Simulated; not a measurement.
# CuCl: vibrational heat capacity

Nantokite (CuCl) in the cubic space group F4̄3m, with a = 5.357 Å. The phonons behind the curve were computed with r²SCAN from force constants that density-functional perturbation theory gave on 4 × 4 × 4 wavevectors (a plane-wave cutoff of 500 eV and 12 × 12 × 12 k-points), at the computed lattice constants.

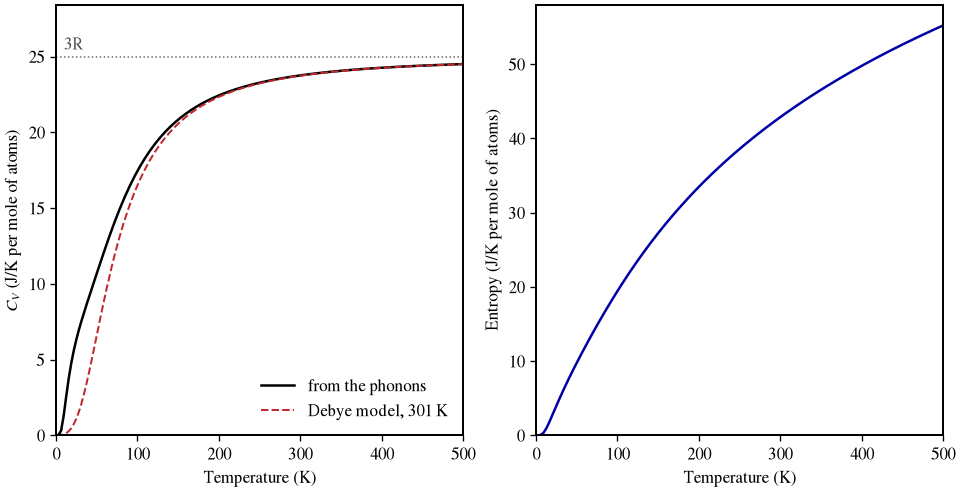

At 300 K the heat capacity is 23.8 J/K per mole of atoms, 95 % of the classical 3R = 24.9. It passes half of the classical value at 61 K. The highest phonon frequency is 258 cm⁻¹, which corresponds to 371 K: far below that temperature the stiffest modes are hardly excited. The dashed line is a Debye model with 301 K, taken from the second moment of the spectrum. It departs most near 31 K, where it is 5.4 J/K lower than the sum over the computed modes. The vibrational entropy at 300 K is 42.8 J/K per mole of atoms. The calculation is harmonic and at constant volume, so a measured heat capacity at constant pressure lies somewhat higher at high temperature.

Measured cost: 50 min on 4 threads of Intel Xeon at 2.50GHz (Skylake/Cascade Lake), shared host (DFPT phonons, r2SCAN, CuCl, 2 atoms, k-mesh 12×12×12, cutoff 500 eV, q-mesh 4×4×4).
